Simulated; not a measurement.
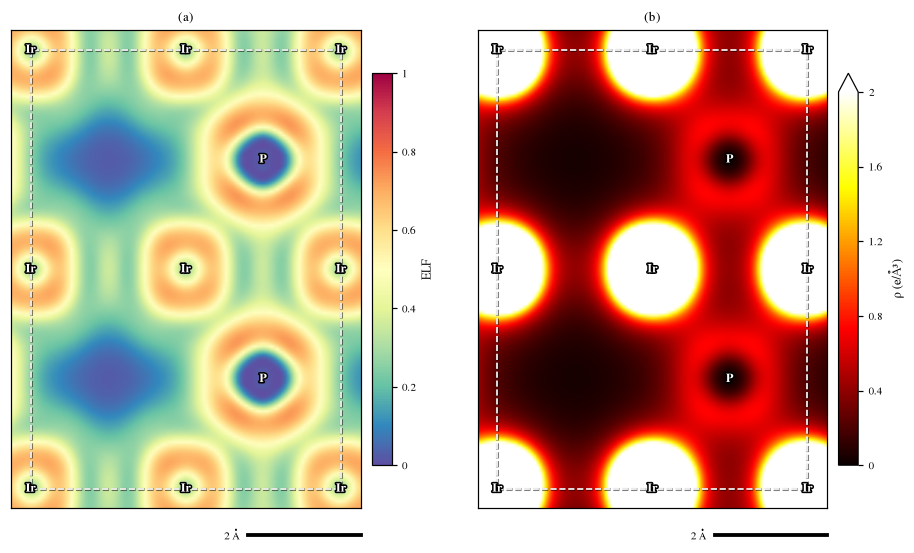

The picture shows: PIr2. (a) ELF; (b) valence pseudo-density on the (101) plane of the conventional cell.

Space group Fm-3m; computed pressure about 8 GPa in this cell.

The calculation used an electronic-structure code, Kohn-Sham DFT of a periodic cell, PBE, built-in PAW.

Core electrons are frozen (PAW), and the valence fields are smoothed inside the atomic spheres.

> What do the fields say about this system?

Atoms in the plane: Ir and P. P–Ir (2.40 Å): ρ is about 0.67 e/Å³ halfway; the ELF peaks at about 0.75 in the valence shell of P, 0.8 Å from its nucleus, and is about 0.45 at the midpoint. Between the atoms the lowest density in this plane is 0.04 e/Å³. The features right at Ir lie inside the PAW spheres, where the map follows smoothed inner orbitals and isn't to be read closely.

The PBE single point behind this (3 atoms in its input) needed 1.2 s of wall time on 2 threads of Intel Xeon Platinum 8175M (Skylake/Cascade Lake), with a peak memory of 0.35 GiB. The host was shared, so the time is rough. The program was a development build.
